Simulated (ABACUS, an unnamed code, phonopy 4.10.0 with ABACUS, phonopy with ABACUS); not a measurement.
# LiPb (Pm-3m): converging finite-displacement phonons

Wanted: convergence of finite-displacement phonons of LiPb (Pm-3m).

Calculated with ABACUS 3.10.1; DFT LDA, scalar-relativistic, plane waves, PseudoDojo norm-conserving pseudopotentials (first level).

The database entry behind the starting cell is an old determination (1941), so it need not match the best structure at ambient conditions.

## Step 1: The starting structure

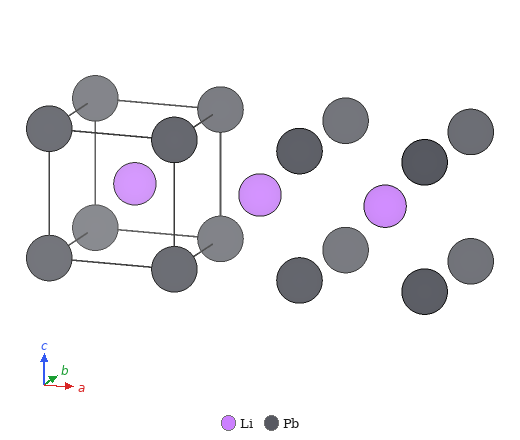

The cell as given, slightly off an axis (lithium purple, lead dark grey). 3×1×1 cells are drawn. Some periodic images of atoms are drawn too.

## Step 2: A first look

A cheap run with smearing and empty bands tells whether the crystal has a gap, which sets the smearing width and the k meshes later on.

This step: DFT LDA, scalar-relativistic, plane waves, PAW; PAW set soft_1 (unnamed code).

input.yaml reads:

```yaml
crystal:
  lattice:
    - [3.522, 0.0, 0.0]
    - [0.0, 3.522, 0.0]
    - [0.0, 0.0, 3.522]
  atoms:
    - { symbol: Li, position: [0.5, 0.5, 0.5] }
    - { symbol: Pb, position: [0.0, 0.0, 0.0] }
kpoints:
  mp_grid: { grid: [6, 6, 6] }
hamiltonian:
  xc: lda
  pseudopotentials: { kind: paw, paw: { folder: soft_1 }, xc_functional: pbe }
scf:
  occupations: { method: gaussian, width: 0.1 }
output:
  forces: true
  stress: true
  eigenvalues: true
```

On the command line:

```
$ dft run input.yaml --threads 2 --pin off --max-ram 5120MiB --backend cpu --events-out ev --progress --plain --runs-dir out
```

Numbers of over 12 decimals in the logs are rounded to 6 here.

The log of the run:

```text
Engine: dft, x86_64-unknown-linux-gnu
Pseudopotentials: kind: paw
Pseudopotential: Li, paw, valence charge 3, recommended cutoff 420 eV (normal), soft_1/Li.paw
Pseudopotential: Pb, paw, valence charge 14, recommended cutoff 420 eV (normal), soft_1/Pb.paw
Functional definition: SPW92
  exchange = slater_x
  correlation = pw_c
Crystal: 2 atoms, lattice volume = 43.689 Å³
Basis set: ecut = 420 eV, 847 PW (Γ)
Bands: 13, of which v1, the nominal top of the filled ones, is band 9 counted from 1 (8 counted from 0)
Symmetry: 48 space group operations
Space group: Pm-3m (ITA 221), of the structure as read, at distance tolerance 3.5e-5 Å
k-points: 20 of 216
Non-local potential: Li, projectors of the file, l = 0: 3, l = 1: 2, l = 2: 1
Non-local potential: Pb, projectors of the file, l = 0: 2, l = 1: 2, l = 2: 2, l = 3: 1
PAW form: soft (Blöchl's): semilocal exchange-correlation on the pseudo side does not see the compensation charge
[...]
E_ewald      = -1326.731093
  E_core_change = -0.077624  (= ΣΔE_core)
  E_smearing   = -0.006027  (= −TS)
  E_closure    = 0.000000  (closes the sum)
  Σ components = -11806.459781   (vs F -11806.459781, Δ=0.00e0)
--- Forces (eV/Å), atoms counted from 1 ---
  atom   1  Li     0.00000000     0.00000000     0.00000000
  atom   2  Pb    -0.00000000     0.00000000     0.00000000
  max |Σ_I F_I| component: 7.23e-31 eV/Å
--- Stress (GPa, compression-positive) ---
       -2.170288       0.000000       0.000000
        0.000000      -2.170288       0.000000
        0.000000       0.000000      -2.170288
  P = ⅓ Tr σ = -2.1703 GPa (-21.703 kbar)
--- Band table (eV; the first three rows and the last of 20) ---
  k-point 0: bands = [... 5 lower, -8.3146, -2.3811, 10.4803, 10.4803, 10.4803, 13.7894, 14.8226, 14.8226]
  k-point 1: bands = [... 5 lower, -8.3128, -2.1080, 8.2295, 10.8621, 10.8621, 14.0541, 15.0582, 17.3199]
  k-point 2: bands = [... 5 lower, -8.3092, -1.3885, 5.4939, 11.9054, 11.9054, 14.1574, 15.7570, 17.0034]
  k-point 19: bands = [... 5 lower, -8.1807, 2.4046, 7.6213, 7.6213, 7.6213, 10.7760, 10.7760, 10.7760]
[key lines of the parts left out:]
SCF converged after 6 iterations
Free energy (F): -11806.459781 eV
Fermi energy:    8.457180 eV
```

It took 0.23 s on 2 threads of AMD EPYC 9R45 (Zen 5), shared host; peak memory 0.31 GiB.

Numbers from this step:

| Property | Result |
| --- | --- |
| pressure | -2.170 GPa |
| volume per atom | 21.84 Å³ |
| gap on the k-mesh | 0 eV |

No gap opens on this mesh, so smearing is kept; the start stands at -2.2 GPa.

## Step 3: The level's own cell, ABACUS LDA

A level has its own equilibrium cell, which is sought here. Plane waves with PseudoDojo NC potentials: the basis doesn't move with the atoms and converges with the cutoff.

This step: DFT LDA, scalar-relativistic, plane waves, PseudoDojo norm-conserving pseudopotentials (ABACUS 3.10.1).

relax.py reads:

```python
import os
import numpy as np
from ase.io import read, write
import re
import subprocess
from ase.calculators.calculator import Calculator, all_changes
from ase.data import atomic_masses, atomic_numbers
from ase.units import Bohr, GPa
from ase.constraints import FixSymmetry
from ase.optimize import BFGS
from ase.filters import FrechetCellFilter

INPUT = """INPUT_PARAMETERS
calculation scf
basis_type pw
dft_functional lda
ecutwfc 77.0
pseudo_dir ../pseudo
smearing_method fd
smearing_sigma 0.00735
scf_thr 1e-10
scf_nmax 200
mixing_type broyden
mixing_beta 0.5
symmetry 1
cal_force 1
cal_stress 1
"""
KPT = "K_POINTS\n0\nGamma\n12 12 12 0 0 0\n"


class Abacus(Calculator):
    implemented_properties = ['energy', 'free_energy', 'forces', 'stress']

    def calculate(self, atoms=None, properties=None, system_changes=all_changes):
        super().calculate(atoms, properties, system_changes)
        a, d = self.atoms, self.directory
        elements = list(dict.fromkeys(a.symbols))
        stru = 'ATOMIC_SPECIES\n' + ''.join(f'{e} {atomic_masses[atomic_numbers[e]]:.4f} {e}.upf\n' for e in elements)
        stru += f'\nLATTICE_CONSTANT\n{1 / Bohr:.10f}\n\nLATTICE_VECTORS\n' + ''.join('%.10f %.10f %.10f\n' % tuple(v) for v in a.cell)
        stru += '\nATOMIC_POSITIONS\nDirect\n'
        for e in elements:
            x = a.get_scaled_positions(wrap=False)[a.symbols == e]
            stru += f'\n{e}\n0.0\n{len(x)}\n' + ''.join('%.10f %.10f %.10f 1 1 1\n' % tuple(v) for v in x)
        os.makedirs(d, exist_ok=True)
        for name, text in (('INPUT', INPUT), ('KPT', KPT), ('STRU', stru)):
            open(f'{d}/{name}', 'w').write(text)
        subprocess.run('abacus > abacus.out', shell=True, cwd=d, check=True)
        log = open(f'{d}/OUT.ABACUS/running_scf.log').read()
        if 'convergence has not been achieved' in log:
            raise RuntimeError('SCF not converged')
        rows = lambda head, n, k: np.array([l.split()[-3:] for l in log.split(head)[-1].split('\n') if len(l.split()) == k and re.search(r'\d\.\d', l)][:n], float)
        self.results['energy'] = self.results['free_energy'] = float(re.findall(r'!FINAL_ETOT_IS\s+(\S+)', log)[-1])
        self.results['forces'] = rows('TOTAL-FORCE (eV/Angstrom)', len(a), 4)
        if 'TOTAL-STRESS' in log:
            self.results['stress'] = -rows('TOTAL-STRESS (KBAR)', 3, 3).flat[[0, 4, 8, 5, 2, 1]] * 0.1 * GPa


def calculator(label):
    return Abacus(directory=label)

atoms = read('POSCAR')
atoms.set_constraint(FixSymmetry(atoms, symprec=1e-3))
atoms.calc = calculator('relax')
opt = BFGS(FrechetCellFilter(atoms), trajectory='relax.traj')
if not opt.run(fmax=0.002, steps=80):
    raise RuntimeError('relaxation not converged')
print('cell', atoms.cell.cellpar().round(4), 'volume per atom', round(atoms.get_volume() / len(atoms), 4))
```

POSCAR reads:

```
Li Pb
 1.0000000000000000
     3.5219999999999998    0.0000000000000000    0.0000000000000000
     0.0000000000000000    3.5219999999999998    0.0000000000000000
     0.0000000000000000    0.0000000000000000    3.5219999999999998
 Li  Pb 
   1   1
Direct
  0.4999999999999999  0.4999999999999999  0.4999999999999999
  0.0000000000000000  0.0000000000000000  0.0000000000000000
```

On the command line:

```
$ OMP_NUM_THREADS=2 python relax.py
```

The log of the run:

```text
Info: Local MPI proc number: 1,OpenMP thread number: 2,Total thread number: 2,Local thread limit: 32
Info: Local MPI proc number: 1,OpenMP thread number: 2,Total thread number: 2,Local thread limit: 32
Info: Local MPI proc number: 1,OpenMP thread number: 2,Total thread number: 2,Local thread limit: 32
Info: Local MPI proc number: 1,OpenMP thread number: 2,Total thread number: 2,Local thread limit: 32
```

The run was cut off at its time limit.

No relaxed cell came of it, so the runs below take the starting cell.

## Step 4: Displaced cells, shift 0.001 Å

At the zone centre all cells move alike, so single atoms of the unit cell are moved, by 0.001 Å along the few directions that symmetry leaves unlike. No relaxation ended before, so this is the starting cell.

forces.py, as its differences from relax.py of step 3:

```diff
@@ -8,5 +8,3 @@
 from ase.units import Bohr, GPa
-from ase.constraints import FixSymmetry
-from ase.optimize import BFGS
-from ase.filters import FrechetCellFilter
+from glob import glob
 
@@ -16,3 +14,3 @@
 dft_functional lda
-ecutwfc 77.0
+ecutwfc 66.0
 pseudo_dir ../pseudo
@@ -26,3 +24,3 @@
 cal_force 1
-cal_stress 1
+cal_stress 0
 """
@@ -61,8 +59,8 @@
 
-atoms = read('POSCAR')
-atoms.set_constraint(FixSymmetry(atoms, symprec=1e-3))
-atoms.calc = calculator('relax')
-opt = BFGS(FrechetCellFilter(atoms), trajectory='relax.traj')
-if not opt.run(fmax=0.002, steps=80):
-    raise RuntimeError('relaxation not converged')
-print('cell', atoms.cell.cellpar().round(4), 'volume per atom', round(atoms.get_volume() / len(atoms), 4))
+forces = []
+for name in sorted(glob('POSCAR-*')):
+    atoms = read(name, format='vasp')
+    atoms.calc = calculator(name.replace('POSCAR', 'disp'))
+    forces.append(atoms.get_forces())
+    print(name, 'energy', round(atoms.get_potential_energy(), 6), 'eV  largest force', round(float(abs(forces[-1]).max()), 5), 'eV/A', flush=True)
+np.save('forces.npy', np.array(forces))
```

POSCAR is that of step 3.

displace.py reads:

```python
import phonopy
from phonopy.interface.calculator import read_crystal_structure, write_supercells_with_displacements

cell, info = read_crystal_structure('POSCAR', interface_mode='vasp')
ph = phonopy.Phonopy(cell, supercell_matrix=[1, 1, 1], primitive_matrix='P')
ph.generate_displacements(distance=0.001)
write_supercells_with_displacements('vasp', ph.supercell, ph.supercells_with_displacements)
ph.save('phonopy_disp.yaml')
print(len(ph.supercells_with_displacements), 'displaced supercells of', len(ph.supercell), 'atoms')
```

On the command line:

```
$ python displace.py
$ OMP_NUM_THREADS=2 python forces.py
```

The log of the run:

```text
Info: Local MPI proc number: 1,OpenMP thread number: 2,Total thread number: 2,Local thread limit: 32
POSCAR-001 energy -2105.962049 eV  largest force 0.00144 eV/A
Info: Local MPI proc number: 1,OpenMP thread number: 2,Total thread number: 2,Local thread limit: 32
POSCAR-002 energy -2105.962023 eV  largest force 0.00147 eV/A
```

Worked out from the results:

| Item | Value |
| --- | --- |
| net force left over, by displaced cell | 0, 0 eV/Å |

The largest force component is 0.0015 eV/Å; forces this small want a tight SCF.

## Step 5: From forces to phonons, shift 0.001 Å

Forces over shifts give the constants, symmetry fills in the rest, and the drift of the forces is removed so that the acoustic modes vanish at Γ.

phonons.py reads:

```python
import numpy as np
import phonopy

ph = phonopy.load('phonopy_disp.yaml', produce_fc=False, is_nac=False)
f = np.load('forces.npy')
ph.forces = f - f.mean(axis=1, keepdims=True)
ph.produce_force_constants()
ph.symmetrize_force_constants()
ph.run_qpoints([[0, 0, 0]])
print('THz', np.round(ph.qpoints.frequencies[0], 3))
ph.set_irreps([0, 0, 0], degeneracy_tolerance=0.05)
ph.show_irreps()
```

On the command line:

```
$ python phonons.py
```

The log of the run:

```text
THz [-0.    -0.     0.     7.281  7.281  7.281]

-------------------------------
  Irreducible representations
-------------------------------
q-point: [0. 0. 0.]
Point group: m-3m
Point group at q-point: m-3m

Original rotation matrices:

     1         2         3         4         5         6
 --------  --------  --------  --------  --------  --------
  1  0  0  -1  0  0   0 -1  0   0  1  0  -1  0  0   1  0  0
  0  1  0   0 -1  0   1  0  0  -1  0  0   0 -1  0   0  1  0
  0  0  1   0  0 -1   0  0  1   0  0 -1   0  0  1   0  0 -1

     7         8         9        10        11        12
 --------  --------  --------  --------  --------  --------
  0  1  0   0 -1  0   1  0  0  -1  0  0   0 -1  0   0  1  0
 -1  0  0   1  0  0   0 -1  0   0  1  0  -1  0  0   1  0  0
  0  0  1   0  0 -1   0  0 -1   0  0  1   0  0 -1   0  0  1

    13        14        15        16        17        18
 --------  --------  --------  --------  --------  --------
 -1  0  0   1  0  0   0  1  0   0 -1  0   0  0  1   0  0 -1
  0  1  0   0 -1  0   1  0  0  -1  0  0   1  0  0  -1  0  0
  0  0 -1   0  0  1   0  0 -1   0  0  1   0  1  0   0 -1  0

    19        20        21        22        23        24
 --------  --------  --------  --------  --------  --------
  0  0  1   0  0 -1   0  0  1   0  0 -1   0  0  1   0  0 -1
  0 -1  0   0  1  0  -1  0  0   1  0  0   0  1  0   0 -1  0
  1  0  0  -1  0  0   0 -1  0   0  1  0  -1  0  0   1  0  0

    25        26        27        28        29        30
 --------  --------  --------  --------  --------  --------
  0  0 -1   0  0  1   0  0 -1   0  0  1   0  0 -1   0  0  1
  1  0  0  -1  0  0   0 -1  0   0  1  0  -1  0  0   1  0  0
  0 -1  0   0  1  0  -1  0  0   1  0  0   0  1  0   0 -1  0

    31        32        33        34        35        36
 --------  --------  --------  --------  --------  --------
  0  0 -1   0  0  1   0  1  0   0 -1  0   1  0  0  -1  0  0
[...]
37        38        39        40        41        42
 --------  --------  --------  --------  --------  --------
[...]
43        44        45        46        47        48
 --------  --------  --------  --------  --------  --------
[...]
Transformation matrix:

 1.000  0.000  0.000
 0.000  1.000  0.000
 0.000  0.000  1.000

Rotation matrices after transformation matrix:

     E         i        C4        S4       C4^2       sgh
 --------  --------  --------  --------  --------  --------
[...]
C4        S4       C4^2       sgh       C2        sgd
 --------  --------  --------  --------  --------  --------
[...]
C4^2       sgh       C2        sgd       C3        S6
 --------  --------  --------  --------  --------  --------
[...]
C2        sgd       C3        S6        C4        S4
 --------  --------  --------  --------  --------  --------
[...]
C3        S6        C2        sgd       C3        S6
 --------  --------  --------  --------  --------  --------
[...]
C4        S4        C3        S6        C4        S4
 --------  --------  --------  --------  --------  --------
[...]
0  1  0   0 -1  0   0  0  1   0  0 -1   0  0  1   0  0 -1
  1  0  0  -1  0  0   1  0  0  -1  0  0   0 -1  0   0  1  0

    C3        S6        C2        sgd       C3        S6
 --------  --------  --------  --------  --------  --------
  0 -1  0   0  1  0  -1  0  0   1  0  0   0 -1  0   0  1  0
  0  0  1   0  0 -1   0  0  1   0  0 -1   0  0 -1   0  0  1
 -1  0  0   1  0  0   0  1  0   0 -1  0   1  0  0  -1  0  0

    C2        sgd       C3        S6        C4        S4
 --------  --------  --------  --------  --------  --------
 -1  0  0   1  0  0   0  1  0   0 -1  0   1  0  0  -1  0  0
  0  0 -1   0  0  1   0  0 -1   0  0  1   0  0 -1   0  0  1
  0 -1  0   0  1  0  -1  0  0   1  0  0   0  1  0   0 -1  0

Character table:

  1 (   0.000): T1u
    ( 3,   0.0) ( 3, 180.0) ( 1,   0.0) ( 1, 180.0) ( 1, 180.0) ( 1,   0.0)
    ( 1,   0.0) ( 1, 180.0) ( 1, 180.0) ( 1,   0.0) ( 1, 180.0) ( 1,   0.0)
    ( 1, 180.0) ( 1,   0.0) ( 1, 180.0) ( 1,   0.0) ( 0,   0.0) ( 0,   0.0)
    ( 1, 180.0) ( 1,   0.0) ( 0,   0.0) ( 0,   0.0) ( 1,   0.0) ( 1, 180.0)
    ( 0,   0.0) ( 0,   0.0) ( 1, 180.0) ( 1,   0.0) ( 0,   0.0) ( 0,   0.0)
    ( 1,   0.0) ( 1, 180.0) ( 0,   0.0) ( 0,   0.0) ( 1,   0.0) ( 1, 180.0)
    ( 0,   0.0) ( 0,   0.0) ( 1, 180.0) ( 1,   0.0) ( 0,   0.0) ( 0,   0.0)
    ( 1, 180.0) ( 1,   0.0) ( 0,   0.0) ( 0,   0.0) ( 1,   0.0) ( 1, 180.0)

  4 (   7.281): T1u
    ( 3,   0.0) ( 3, 180.0) ( 1,   0.0) ( 1, 180.0) ( 1, 180.0) ( 1,   0.0)
    ( 1,   0.0) ( 1, 180.0) ( 1, 180.0) ( 1,   0.0) ( 1, 180.0) ( 1,   0.0)
    ( 1, 180.0) ( 1,   0.0) ( 1, 180.0) ( 1,   0.0) ( 0,   0.0) ( 0,   0.0)
    ( 1, 180.0) ( 1,   0.0) ( 0,   0.0) ( 0,   0.0) ( 1,   0.0) ( 1, 180.0)
    ( 0,   0.0) ( 0,   0.0) ( 1, 180.0) ( 1,   0.0) ( 0,   0.0) ( 0,   0.0)
    ( 1,   0.0) ( 1, 180.0) ( 0,   0.0) ( 0,   0.0) ( 1,   0.0) ( 1, 180.0)
    ( 0,   0.0) ( 0,   0.0) ( 1, 180.0) ( 1,   0.0) ( 0,   0.0) ( 0,   0.0)
    ( 1, 180.0) ( 1,   0.0) ( 0,   0.0) ( 0,   0.0) ( 1,   0.0) ( 1, 180.0)
```

Numbers from this step:

| Property | Result |
| --- | --- |
| highest optical zone-centre mode (no LO-TO term) | 242.9 cm⁻¹ |
| lowest optical zone-centre mode | 242.9 cm⁻¹ |

No LO-TO term; unit eigenvectors of the mass-weighted matrix. Modes at Γ, with each element's share of the kinetic energy:

```csv
mode,frequency (cm⁻¹),symmetry,Li %,Pb %
1,0.0,T1u,3,97
2,0.0,T1u,3,97
3,0.0,T1u,3,97
4,242.9,T1u,97,3
5,242.9,T1u,97,3
6,242.9,T1u,97,3
```

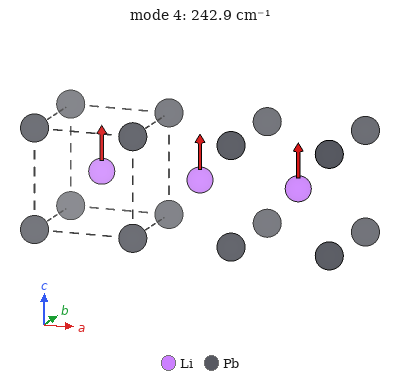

Displacement patterns of mode 4 at Γ; arrows are exaggerated. 3×1×1 cells are drawn. Some periodic images of atoms are drawn too.

The lowest optical mode at Γ lies at 243 cm⁻¹.

## Step 6: Forces on displaced atoms, shift 0.005 Å

A small shift can drown in the noise of the forces and a large one picks up anharmonic terms, so the shift is scanned. No relaxation ended before, so this is the starting cell.

forces.py is that of step 4.

POSCAR is that of step 4.

Edit displace.py of step 4 so:

```diff
@@ -5,3 +5,3 @@
 ph = phonopy.Phonopy(cell, supercell_matrix=[1, 1, 1], primitive_matrix='P')
-ph.generate_displacements(distance=0.001)
+ph.generate_displacements(distance=0.005)
 write_supercells_with_displacements('vasp', ph.supercell, ph.supercells_with_displacements)
```

On the command line:

```
$ python displace.py
$ OMP_NUM_THREADS=2 python forces.py
```

The log of the run:

```text
Info: Local MPI proc number: 1,OpenMP thread number: 2,Total thread number: 2,Local thread limit: 32
POSCAR-001 energy -2105.962021 eV  largest force 0.00721 eV/A
Info: Local MPI proc number: 1,OpenMP thread number: 2,Total thread number: 2,Local thread limit: 32
POSCAR-002 energy -2105.961995 eV  largest force 0.00715 eV/A
```

The largest force component is 0.0072 eV/Å.

## Step 7: Force constants by phonopy, shift 0.005 Å

phonons.py is that of step 5.

On the command line:

```
$ python phonons.py
```

The log of the run:

```text
THz [0.    0.    0.    7.229 7.229 7.229]

-------------------------------
  Irreducible representations
-------------------------------
q-point: [0. 0. 0.]
Point group: m-3m
Point group at q-point: m-3m

Original rotation matrices:

     1         2         3         4         5         6
 --------  --------  --------  --------  --------  --------
  1  0  0  -1  0  0   0 -1  0   0  1  0  -1  0  0   1  0  0
  0  1  0   0 -1  0   1  0  0  -1  0  0   0 -1  0   0  1  0
  0  0  1   0  0 -1   0  0  1   0  0 -1   0  0  1   0  0 -1

     7         8         9        10        11        12
 --------  --------  --------  --------  --------  --------
[...]
13        14        15        16        17        18
 --------  --------  --------  --------  --------  --------
[...]
37        38        39        40        41        42
[...]
43        44        45        46        47        48
[...]
Transformation matrix:

 1.000  0.000  0.000
 0.000  1.000  0.000
 0.000  0.000  1.000

Rotation matrices after transformation matrix:

[...]
C4        S4       C4^2       sgh       C2        sgd
[...]
C4^2       sgh       C2        sgd       C3        S6
[...]
C2        sgd       C3        S6        C4        S4
[...]
C3        S6        C2        sgd       C3        S6
[...]
C4        S4        C3        S6        C4        S4
[...]
C3        S6        C2        sgd       C3        S6
 --------  --------  --------  --------  --------  --------
[...]
C2        sgd       C3        S6        C4        S4
 --------  --------  --------  --------  --------  --------
[...]
0  0 -1   0  0  1   0  0 -1   0  0  1   0  0 -1   0  0  1
  0 -1  0   0  1  0  -1  0  0   1  0  0   0  1  0   0 -1  0

Character table:

  1 (  -0.000): T1u
    ( 3,   0.0) ( 3, 180.0) ( 1,   0.0) ( 1, 180.0) ( 1, 180.0) ( 1,   0.0)
    ( 1,   0.0) ( 1, 180.0) ( 1, 180.0) ( 1,   0.0) ( 1, 180.0) ( 1,   0.0)
    ( 1, 180.0) ( 1,   0.0) ( 1, 180.0) ( 1,   0.0) ( 0,   0.0) ( 0,   0.0)
[...]
4 (   7.229): T1u
[...]
( 0,   0.0) ( 0,   0.0) ( 1, 180.0) ( 1,   0.0) ( 0,   0.0) ( 0,   0.0)
    ( 1, 180.0) ( 1,   0.0) ( 0,   0.0) ( 0,   0.0) ( 1,   0.0) ( 1, 180.0)
```

The highest optical mode goes from 242.9 cm⁻¹ in the first run to 241.1 cm⁻¹ in the same cell.

## Step 8: Side by side: ABACUS LDA PseudoDojo 66, shift 0.001 A and ABACUS LDA PseudoDojo 66, shift 0.005 A

Modes are matched by rank at each shared wavevector, so modes of unlike symmetry can be paired where their order differs.

Numbers from this step:

```
root-mean-square difference : 1.76 cm⁻¹
largest difference          : 1.76 cm⁻¹
```

Mode numbers are those of the first run; the acoustic modes at Γ are left out. Frequencies side by side, by row:

```csv
q (reciprocal lattice),mode,"ABACUS LDA PseudoDojo 66, shift 0.001 A (cm⁻¹)","ABACUS LDA PseudoDojo 66, shift 0.005 A (cm⁻¹)"
0 0 0,4,242.9,241.1
0 0 0,5,242.9,241.1
0 0 0,6,242.9,241.1
```

The largest difference on the solved modes is 1.76 cm⁻¹, 0.72 % of the first level's highest frequency.

(Continued in part 2 of 2.)

[Host names and launcher messages were left out of these logs when they were recorded.]

[Logs are printed without paths, hosts, clocks, repeated set-up lines and the standing remarks that a program may print on its own settings, such as how far it seeks lower states.]

[Hosts, paths, dates, database ids (printed as entryN), source tags and the programs' standing remarks are cut or masked in the printed files.]
